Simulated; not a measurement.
# HfO (quintet): trial inputs and their diagnosis

2 inputs are run for HfO (quintet) as typed; the log has to tell whether the result can be used and what must change.

Computed with an electronic-structure code, Gaussian basis. Level: the settings change from run to run.

26 further runs of the same task are left out: 11 for a known fault of the program, 4 that didn't finish, 11 set aside as unsound or not needed. Runs told in other sessions of the task aren't counted.

### Step 1. The geometry

The geometry is a PBE0/def2-TZVP stationary point (not a proven minimum) of the parent state, kept for this charge and spin. No spin-orbit coupling is included. Elements past krypton take def2 core potentials.

2 atoms, charge 0, spin multiplicity 5.

Atoms are counted from 1 here; the program's logs count them from 0.

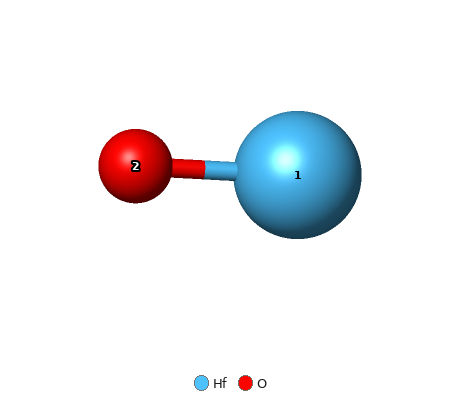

The geometry (hafnium blue, oxygen red); atoms are numbered from 1 in the order of the file.

### Step 2. Attempt 1

in.yaml

```yaml
crystal:
  periodic: [false, false, false]
  atoms:
    - {symbol: Hf, position_ang: [0.000000, 0.000000, 0.000000]}
    - {symbol: O, position_ang: [0.000000, 0.000000, 1.741200]}
basis:
  gaussian: {orbitals: def2-SVP, fitting: {mean_field: def2-universal-jkfit}}
magnetization: {spin_polarized: false, initial_magnetization: 4}
hamiltonian: {xc: pbe}
correlation: {method: fic_mrcisd_q, electrons: outside_noble_gas, active_space: {window: {electrons: 6, orbitals: 6}}}
scf: {lower_state_search: full}
```

Command:

```
$ dft run in.yaml --threads 1 --pin off --events-out ev --progress --plain --max-ram 2393MiB
```

The log of the run:

```text
Error: invalid value for `correlation.active_space`: it starts from restricted Hartree–Fock orbitals; set hamiltonian.xc: hf without magnetization.spin_polarized
```

Run time: 0.03 s. Hardware: 1 thread of Arm Neoverse V1, shared host.

What is wrong: The run was refused. An active space is asked on a functional's orbitals. Cure: start from Hartree-Fock.

### Step 3. Attempt 2

in.yaml

```yaml
crystal:
  periodic: [false, false, false]
  atoms:
    - {symbol: Hf, position_ang: [0.000000, 0.000000, 0.000000]}
    - {symbol: O, position_ang: [0.000000, 0.000000, 1.741200]}
basis:
  gaussian: {orbitals: def2-SVP}
magnetization: {spin_polarized: false, initial_magnetization: 4}
correlation: {method: fic_mrcisd_q, electrons: outside_noble_gas, active_space: {window: {electrons: 6, orbitals: 6}, states: [{multiplicity: 6, weights: [1, 1, 1, 1, 1, 1, 1, 1, 1, 1, 1, 1, 1, 1, 1, 1, 1, 1, 1, 1, 1, 1, 1, 1, 1, 1, 1, 1, 1, 1]}]}}
```

Same command.

The log of the run:

```text
Functional definition: HF
  name "HF"
  cite "Fock, Z. Phys. 61, 126 (1930) doi:10.1007/BF01340294"
  parent pbe
  exchange = exact_x
  correlation = 0
803 factors; integrals over basis functions are off by at most 1.3e-7 eV
mean field evaluation 1: about -3321.0348 eV, gradient 1.8e1 eV
mean field evaluation 2: about -3321.0921 eV, gradient 1.8e1 eV
mean field evaluation 4: about -3322.4355 eV, gradient 1.9e0 eV
mean field evaluation 8: about -3322.4576 eV, gradient 1.6e-1 eV
mean field evaluation 16: about -3322.4730 eV, gradient 4.8e-1 eV
mean field evaluation 32: about -3322.4822 eV, gradient 1.3e-5 eV
mean field evaluation 64: about -3322.5479 eV, gradient 1.9e-1 eV
mean field evaluation 96: about -3322.5405 eV, gradient 1.7e-2 eV
mean field evaluation 128: about -3322.1645 eV, gradient 1.1e-6 eV
mean field evaluation 160: about -3320.4801 eV, gradient 1.5e1 eV
mean field evaluation 192: about -3322.2192 eV, gradient 1.2e-2 eV
mean field evaluation 224: about -3322.5480 eV, gradient 1.2e-2 eV
mean field evaluation 256: about -3322.2441 eV, gradient 5.0e-1 eV
mean field evaluation 288: about -3322.3246 eV, gradient 1.3e0 eV
mean field evaluation 320: about -3322.4538 eV, gradient 1.6e0 eV
mean field evaluation 352: about -3322.2769 eV, gradient 1.3e0 eV
mean field evaluation 384: about -3322.5449 eV, gradient 2.7e-1 eV
mean field evaluation 416: about -3322.5481 eV, gradient 6.2e-2 eV
mean field evaluation 448: about -3322.5396 eV, gradient 2.7e-1 eV
mean field evaluation 480: about -3322.5384 eV, gradient 4.1e-1 eV
mean field evaluation 512: about -3321.7932 eV, gradient 1.3e0 eV
mean field evaluation 544: about -3322.5001 eV, gradient 8.4e-2 eV
mean field evaluation 576: about -3322.5479 eV, gradient 2.9e-6 eV
mean field evaluation 608: about -3321.8795 eV, gradient 2.1e0 eV
mean field evaluation 640: about -3322.2580 eV, gradient 2.6e-1 eV
mean field evaluation 672: about -3321.0348 eV, gradient 1.8e1 eV
mean field evaluation 704: about -3322.0571 eV, gradient 5.6e-1 eV
mean field -3322.54810534 eV, -122.1013907673 hartree, gradient 2.2e-6 eV, S^2 6.000000; 35 other end points of the search recorded, 0 dependent functions left out
reference -3322.54051931 eV, -122.1011119858 hartree; 12, 8 occupied and 34, 38 virtual orbitals, 803 factors
Error: 6 electrons in 6 orbitals have no state of multiplicity 6
```

Wall time 7.5 s (1 thread of Arm Neoverse V1, shared host).

Diagnosis: The run stopped with an error. The list of states asked for (weights, spin or count) can't be met. Fix: mend what the message names.

### Step 4. How the runs ended

| attempt | level | ended | cause | time |
| --- | --- | --- | --- | --- |
| 1 | MRCISD+Q(6,6)/def2-SVP | refused | an active space is asked on a functional's orbitals | 0.03 s |
| 2 | MRCISD+Q(6,6)/def2-SVP | stopped by an error | the list of states asked for (weights, spin or count) can't be met | 7.5 s |

1 refused, 1 stopped by an error.
